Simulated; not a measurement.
# SiP2H (doublet): wave-function methods side by side at a displaced geometry (v2), cc-pVDZ

Aim: climb from Hartree-Fock through coupled cluster for SiP2H (doublet) at one geometry and basis, and see what each rung misses.

Computed with an electronic-structure code, Gaussian basis. Level: cc-pVDZ, core rule «outside noble gas», up to 15 orbitals frozen.

To be run: UHF; CCSD(T) on ROHF; CCSD(T) on UHF; BCCD(T) on ROHF; CISD as a restricted active space (open shells left free, so some higher excitations enter); CCSDT(Q) on ROHF; CCSDT(Q) on UHF.

17 further runs of the same task are left out: 3 that didn't finish, 14 set aside as unsound or not needed. Runs told in other sessions of the task aren't counted.

### 1 What is computed

The geometry is a PBE0/def2-TZVP stationary point (not a proven minimum) with its atoms shifted at random (size 0.100 Å).

4 atoms, charge 0, spin multiplicity 2.

Atoms are counted from 1 here; the program's logs count them from 0.

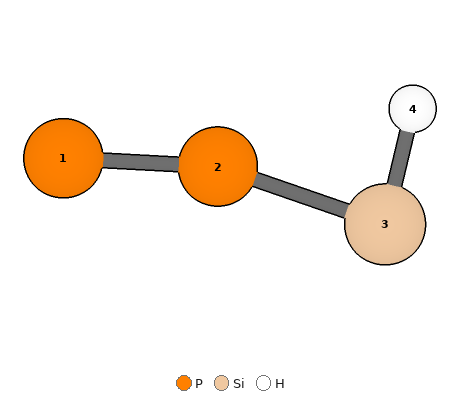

The structure; phosphorus orange, silicon light orange, hydrogen white; atoms are numbered from 1 in the order of the file.

In the tables R marks a restricted open-shell determinant and U an unrestricted one; energies count from the table's Hartree-Fock row.

### 2 UHF

The input, in.yaml:

```yaml
crystal:
  periodic: [false, false, false]
  atoms:
    - {symbol: P, position_ang: [0.083376, -0.053611, 1.938456]}
    - {symbol: P, position_ang: [-0.081498, 0.170512, 0.047191]}
    - {symbol: Si, position_ang: [-0.004878, -0.175241, -2.110820]}
    - {symbol: H, position_ang: [0.078231, 1.290591, -2.202026]}
basis:
  gaussian: {orbitals: cc-pVDZ}
magnetization: {spin_polarized: true, initial_magnetization: 1}
hamiltonian: {xc: hf}
output: {orbitals: {seedname: orbitals}}
```

Run with:

```
dft run in.yaml --threads 1 --pin off --events-out ev --progress --plain --max-ram 2393MiB
```

Standard output:

```text
Functional definition: HF
  name "HF"
  cite "Fock, Z. Phys. 61, 126 (1930) doi:10.1007/BF01340294"
  parent pbe
  exchange = exact_x
  correlation = 0
613 factors; integrals over basis functions are off by at most 1.4e-3 eV
mean field evaluation 1: about -26418.6769 eV, gradient 7.0e0 eV
mean field evaluation 2: about -26418.6862 eV, gradient 7.0e0 eV
mean field evaluation 4: about -26419.5257 eV, gradient 2.3e0 eV
mean field evaluation 8: about -26419.7174 eV, gradient 5.9e-1 eV
mean field evaluation 16: about -26419.8713 eV, gradient 3.6e-4 eV
mean field evaluation 32: about -26419.8713 eV, gradient 1.5e-5 eV
mean field evaluation 64: about -26417.5133 eV, gradient 7.2e0 eV
mean field evaluation 96: about -26419.7151 eV, gradient 5.9e-1 eV
mean field -26419.87130346 eV, -970.9123623703 hartree, gradient 1.9e-5 eV, S^2 1.335617; 6 other end points of the search recorded, 0 dependent functions left out
reference -26419.87130346 eV, -970.9123623703 hartree; 23, 22 occupied and 36, 37 virtual orbitals, 613 factors
Total energy: -26419.87130346 eV, -970.9123623703 hartree
```

It took 3.1 s on 1 thread of Arm Neoverse V1, shared host.

From the report: ⟨S²⟩ of the determinant 1.336 (pure doublet: 0.75). The determinant of HF (⟨S²⟩ 1.34) is far from a pure spin state, so its energy mixes those of several spin states; that is harmless only where they are near-degenerate.

### 3 CCSD(T) on ROHF

in.yaml, as its differences from that of step 2:

```diff
@@ -9,4 +9,3 @@
   gaussian: {orbitals: cc-pVDZ}
-magnetization: {spin_polarized: true, initial_magnetization: 1}
-hamiltonian: {xc: hf}
-output: {orbitals: {seedname: orbitals}}
+magnetization: {spin_polarized: false, initial_magnetization: 1}
+correlation: {method: ccsd_t, electrons: outside_noble_gas}
```

The command is unchanged.

Standard output, cut to the lines that bear on the results:

```text
Functional definition: HF
  name "HF"
  cite "Fock, Z. Phys. 61, 126 (1930) doi:10.1007/BF01340294"
  parent pbe
[...]
613 factors; integrals over basis functions are off by at most 1.4e-3 eV
[...]
mean field -26419.32746092 eV, -970.8923765254 hartree, gradient 2.4e-6 eV, S^2 0.750000; 8 other end points of the search recorded, 0 dependent functions left out
[...]
determinant -26419.32746092 eV, -970.8923765254 hartree, with singles and doubles -26428.96419163 eV, -971.2465198469 hartree
determinant -26418.17741159 eV, -970.8501129920 hartree, with singles and doubles -26427.48769849 eV, -971.1922597250 hartree
determinant -26416.90294979 eV, -970.8032773850 hartree, with singles and doubles -26426.82638752 eV, -971.1679569949 hartree
unrestricted determinant -26419.87130346 eV, -970.9123623703 hartree, S^2 1.3356
15 core orbitals not correlated: weight in the atoms' cores, before any rotation towards them, 1.000 or more for the frozen orbitals, at most 0.000 for the correlated occupied ones
reference -26419.32746092 eV, -970.8923765254 hartree; 8, 7 occupied and 36, 37 virtual orbitals, 613 factors
second order -8.58537754 eV of doubles, -0.11123142 eV of singles
cycle   1  -9.63507422 eV  change    1.7e-3 eV  update   4.8e-3
[...]
cycle  10  -9.63951646 eV  change   -8.4e-6 eV  update   1.8e-5
perturbative correction -0.56666063 eV, -0.0208243941 hartree
Total energy: -26429.53363801 eV, -971.2674466156 hartree
```

Run time: 12 s. Hardware: 1 thread of Arm Neoverse V1, shared host.

From the report: correlation -10.2062 eV; T1 0.048; largest double amplitude 0.09.

### 4 CCSD(T) on UHF

in.yaml, as its differences from that of step 3:

```diff
@@ -9,3 +9,3 @@
   gaussian: {orbitals: cc-pVDZ}
-magnetization: {spin_polarized: false, initial_magnetization: 1}
+magnetization: {spin_polarized: true, initial_magnetization: 1}
 correlation: {method: ccsd_t, electrons: outside_noble_gas}
```

Same command.

Standard output, cut to the lines that bear on the results:

```text
Functional definition: HF
  name "HF"
  cite "Fock, Z. Phys. 61, 126 (1930) doi:10.1007/BF01340294"
  parent pbe
[...]
613 factors; integrals over basis functions are off by at most 1.4e-3 eV
[...]
mean field -26419.87130346 eV, -970.9123623703 hartree, gradient 2.6e-6 eV, S^2 1.335617; 5 other end points of the search recorded, 0 dependent functions left out
15 core orbitals not correlated: weight in the atoms' cores, before any rotation towards them, 1.000 or more for the frozen orbitals, at most 0.000 for the correlated occupied ones
reference -26419.87130346 eV, -970.9123623703 hartree; 8, 7 occupied and 36, 37 virtual orbitals, 613 factors
second order -7.57445908 eV of doubles, -0.00000000 eV of singles
cycle   1  -8.30583329 eV  change   -7.3e-1 eV  update   1.3e-1
[...]
cycle  16  -9.10710050 eV  change   -6.2e-6 eV  update   1.2e-5
perturbative correction -0.51318621 eV, -0.0188592455 hartree
Total energy: -26429.49159017 eV, -971.2659013860 hartree
```

It took 14 s on 1 thread of Arm Neoverse V1, shared host.

From the report: ⟨S²⟩ of the determinant 1.336 (pure doublet: 0.75); correlation -9.6203 eV; T1 0.066; largest double amplitude 0.07. The determinant of CCSD(T) (⟨S²⟩ 1.34) is far from a pure spin state, so its energy mixes those of several spin states; high orders of coupled cluster remove much of that, low ones don't.

### 5 BCCD(T) on ROHF

in.yaml, as its differences from that of step 4:

```diff
@@ -9,3 +9,3 @@
   gaussian: {orbitals: cc-pVDZ}
-magnetization: {spin_polarized: true, initial_magnetization: 1}
-correlation: {method: ccsd_t, electrons: outside_noble_gas}
+magnetization: {spin_polarized: false, initial_magnetization: 1}
+correlation: {method: bccd_t, electrons: outside_noble_gas}
```

Same command.

Standard output, cut to the lines that bear on the results:

```text
Functional definition: HF
  name "HF"
  cite "Fock, Z. Phys. 61, 126 (1930) doi:10.1007/BF01340294"
  parent pbe
[...]
613 factors; integrals over basis functions are off by at most 1.4e-3 eV
[...]
mean field -26419.32746092 eV, -970.8923765254 hartree, gradient 2.4e-6 eV, S^2 0.750000; 8 other end points of the search recorded, 0 dependent functions left out
[...]
determinant -26419.32746092 eV, -970.8923765254 hartree, with singles and doubles -26428.96419163 eV, -971.2465198469 hartree
determinant -26418.17741159 eV, -970.8501129920 hartree, with singles and doubles -26427.48769849 eV, -971.1922597250 hartree
determinant -26416.90294979 eV, -970.8032773850 hartree, with singles and doubles -26426.82638752 eV, -971.1679569949 hartree
unrestricted determinant -26419.87130346 eV, -970.9123623703 hartree, S^2 1.3356
15 core orbitals not correlated: weight in the atoms' cores, before any rotation towards them, 1.000 or more for the frozen orbitals, at most 0.000 for the correlated occupied ones
reference -26419.32746092 eV, -970.8923765254 hartree; 8, 7 occupied and 36, 37 virtual orbitals, 613 factors
second order -8.58537754 eV of doubles, -0.11123142 eV of singles
cycle   1  -9.61791501 eV  change    1.9e-2 eV  update   2.6e-2
[...]
cycle  14  -9.62541694 eV  change    4.7e-6 eV  update   1.6e-5
perturbative correction -0.58647454 eV, -0.0215525417 hartree
Total energy: -26429.53935239 eV, -971.2676566151 hartree
```

Wall time 13 s (1 thread of Arm Neoverse V1, shared host).

From the report: correlation -10.2119 eV; largest double amplitude 0.08.

### 6 CISD as a restricted active space (open shells left free, so some higher excitations enter)

in.yaml, as its differences from that of step 5:

```diff
@@ -10,2 +10,2 @@
 magnetization: {spin_polarized: false, initial_magnetization: 1}
-correlation: {method: bccd_t, electrons: outside_noble_gas}
+correlation: {active_space: {ras: {orbitals: [7, 1, 36], electrons: 15, max_holes: 2, max_particles: 2}, fixed_orbitals: true}}
```

The command is unchanged.

Standard output:

```text
Functional definition: HF
  name "HF"
  cite "Fock, Z. Phys. 61, 126 (1930) doi:10.1007/BF01340294"
  parent pbe
  exchange = exact_x
  correlation = 0
613 factors; integrals over basis functions are off by at most 1.4e-3 eV
mean field evaluation 1: about -26418.6868 eV, gradient 8.9e0 eV
mean field evaluation 2: about -26418.6962 eV, gradient 8.9e0 eV
mean field evaluation 4: about -26419.2451 eV, gradient 3.6e0 eV
mean field evaluation 8: about -26419.3258 eV, gradient 1.8e-1 eV
mean field evaluation 16: about -26419.3275 eV, gradient 2.4e-6 eV
mean field evaluation 32: about -26418.6966 eV, gradient 3.1e0 eV
mean field -26419.32746092 eV, -970.8923765254 hartree, gradient 2.4e-6 eV, S^2 0.750000; 5 other end points of the search recorded, 0 dependent functions left out
reference -26419.32746092 eV, -970.8923765254 hartree; 23, 22 occupied and 36, 37 virtual orbitals, 613 factors
state -26427.57330133 eV, -971.1954055714 hartree
Total energy: -26427.57330133 eV, -971.1954055714 hartree
```

Wall time 11 s (1 thread of Arm Neoverse V1, shared host).

From the report: 164,852 determinants.

### 7 CCSDT(Q) on ROHF

in.yaml, as its differences from that of step 6:

```diff
@@ -10,2 +10,2 @@
 magnetization: {spin_polarized: false, initial_magnetization: 1}
-correlation: {active_space: {ras: {orbitals: [7, 1, 36], electrons: 15, max_holes: 2, max_particles: 2}, fixed_orbitals: true}}
+correlation: {method: ccsdt_q, electrons: outside_noble_gas}
```

Same command.

Standard output, cut to the lines that bear on the results:

```text
Functional definition: HF
  name "HF"
  cite "Fock, Z. Phys. 61, 126 (1930) doi:10.1007/BF01340294"
  parent pbe
[...]
1122 factors; integrals over basis functions are off by at most 1.9e-7 eV
[...]
mean field -26419.32754719 eV, -970.8923796958 hartree, gradient 2.1e-6 eV, S^2 0.750000; 8 other end points of the search recorded, 0 dependent functions left out
[...]
determinant -26419.32754719 eV, -970.8923796958 hartree, with singles and doubles -26428.96428221 eV, -971.2465231758 hartree
determinant -26418.17749434 eV, -970.8501160330 hartree, with singles and doubles -26427.48779402 eV, -971.1922632357 hartree
determinant -26416.90303459 eV, -970.8032805012 hartree, with singles and doubles -26426.82647631 eV, -971.1679602581 hartree
unrestricted determinant -26419.87138984 eV, -970.9123655447 hartree, S^2 1.3356
15 core orbitals not correlated: weight in the atoms' cores, before any rotation towards them, 1.000 or more for the frozen orbitals, at most 0.000 for the correlated occupied ones
reference -26419.32754719 eV, -970.8923796958 hartree; 8, 7 occupied and 36, 37 virtual orbitals, 1122 factors
second order -8.58543302 eV of doubles, -0.11123217 eV of singles
cycle   1  -9.04919796 eV  change   -3.5e-1 eV  update   1.5e-1
[...]
cycle  23  -10.24790660 eV  change    4.1e-7 eV  update   1.3e-6
perturbative correction -0.06831215 eV, -0.0025104253 hartree
Total energy: -26429.64376594 eV, -971.2714937423 hartree
```

It took 3.9 min on 1 thread of Arm Neoverse V1, shared host; peak memory 1.2 GiB.

From the report: correlation -10.3162 eV; T1 0.052; largest double amplitude 0.11.

### 8 CCSDT(Q) on UHF

in.yaml, as its differences from that of step 7:

```diff
@@ -9,3 +9,3 @@
   gaussian: {orbitals: cc-pVDZ}
-magnetization: {spin_polarized: false, initial_magnetization: 1}
+magnetization: {spin_polarized: true, initial_magnetization: 1}
 correlation: {method: ccsdt_q, electrons: outside_noble_gas}
```

Same command.

Standard output, cut to the lines that bear on the results:

```text
Functional definition: HF
  name "HF"
  cite "Fock, Z. Phys. 61, 126 (1930) doi:10.1007/BF01340294"
  parent pbe
[...]
1122 factors; integrals over basis functions are off by at most 1.9e-7 eV
[...]
mean field -26419.87138984 eV, -970.9123655447 hartree, gradient 2.6e-6 eV, S^2 1.335616; 6 other end points of the search recorded, 0 dependent functions left out
determinant -26419.87138984 eV, -970.9123655447 hartree, with singles and doubles -26428.95682441 eV, -971.2462491067 hartree
determinant -26417.49983121 eV, -970.8252123725 hartree, with singles and doubles -26426.90183564 eV, -971.1707296622 hartree
15 core orbitals not correlated: weight in the atoms' cores, before any rotation towards them, 1.000 or more for the frozen orbitals, at most 0.000 for the correlated occupied ones
reference -26419.87138984 eV, -970.9123655447 hartree; 8, 7 occupied and 36, 37 virtual orbitals, 1122 factors
second order -7.57448419 eV of doubles, -0.00000000 eV of singles
cycle   1  -8.30583794 eV  change   -7.3e-1 eV  update   1.4e-1
[...]
cycle  27  -9.70832248 eV  change   -1.0e-6 eV  update   5.3e-7
perturbative correction -0.06770810 eV, -0.0024882267 hartree
Total energy: -26429.64742042 eV, -971.2716280420 hartree
```

Wall time 4.1 min (1 thread of Arm Neoverse V1, shared host); peak memory 0.93 GiB.

From the report: ⟨S²⟩ of the determinant 1.336 (pure doublet: 0.75); correlation -9.7760 eV; T1 0.077; largest double amplitude 0.09. The determinant of CCSDT(Q) (⟨S²⟩ 1.34) is far from a pure spin state, so its energy mixes those of several spin states; high orders of coupled cluster remove much of that, low ones don't.

### 9 Misses and costs

No level here is safe as a reference; RCCSDT(Q) serves as a yardstick only. Rows without a time are mean-field rows or come out of runs for another level: lower rungs of the coupled-cluster runs, or the Hartree-Fock search.

Differences are taken before rounding.

```tsv
method	energy from the lowest ROHF (kJ/mol)	from RCCSDT(Q) (kJ/mol)	time
ROHF	0.0	+995.4	
UHF	-52.5	+942.9	
RMP2	-839.1	+156.3	
UMP2	-783.3	+212.1	
CISD	-795.6	+199.8	11 s
RCCSD	-930.1	+65.3	
UCCSD	-931.2	+64.2	
RCCSD(T)	-984.7	+10.6	12 s
UCCSD(T)	-980.7	+14.7	14 s
BCCD(T)	-985.3	+10.1	13 s
RCCSDT	-988.8	+6.6	
UCCSDT	-989.2	+6.2	
RCCSDT(Q)	-995.4	0	3.9 min
UCCSDT(Q)	-995.7	-0.4	4.1 min
```

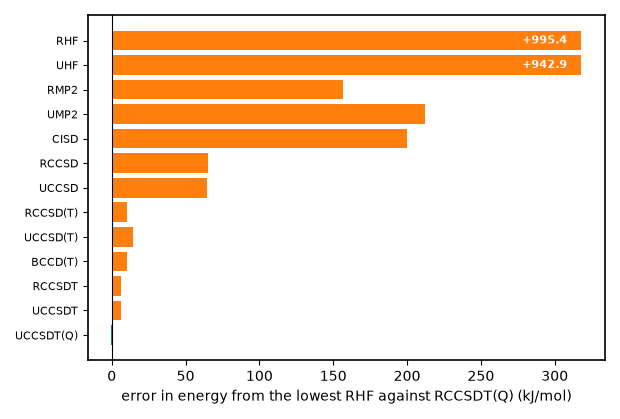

Error of each method against RCCSDT(Q). Bars with a number in them are cut short.

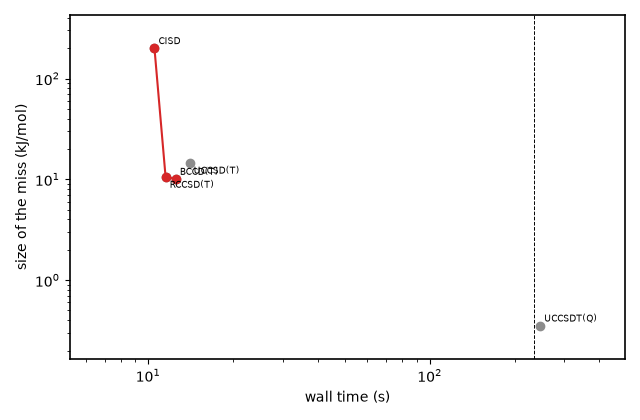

Accuracy for the time spent; red marks the levels that beat every quicker one drawn (of those quicker than the yardstick), and the dashed line is the time of RCCSDT(Q). Times are from a shared host.

### 10 What came out

| quantity | value |
| --- | --- |
| RCCSDT(Q) from the ROHF energy | -10.3163 eV |
| RMP2 from RCCSDT(Q) | +156.3 kJ/mol |
| UMP2 from RCCSDT(Q) | +212.1 kJ/mol |
| RCCSD from RCCSDT(Q) | +65.3 kJ/mol |
| RCCSD(T) from RCCSDT(Q) | +10.6 kJ/mol |
| UCCSD(T) from RCCSDT(Q) | +14.7 kJ/mol |
| UCCSDT(Q) from RCCSDT(Q) | -0.4 kJ/mol |
| T1 diagnostic | 0.048 |

What this shows: RCCSD(T) lands +10.6 kJ/mol from the yardstick (1.1 % of the correlation energy). CCSD(T) misses by +10.6 kJ/mol on the restricted determinant and by +14.7 kJ/mol on the unrestricted one; the two need not hold the same state or core. Warnings: spin contamination; large T1 diagnostic.

With open shells the CI space here admits some higher excitations, so it is larger than plain CISD.
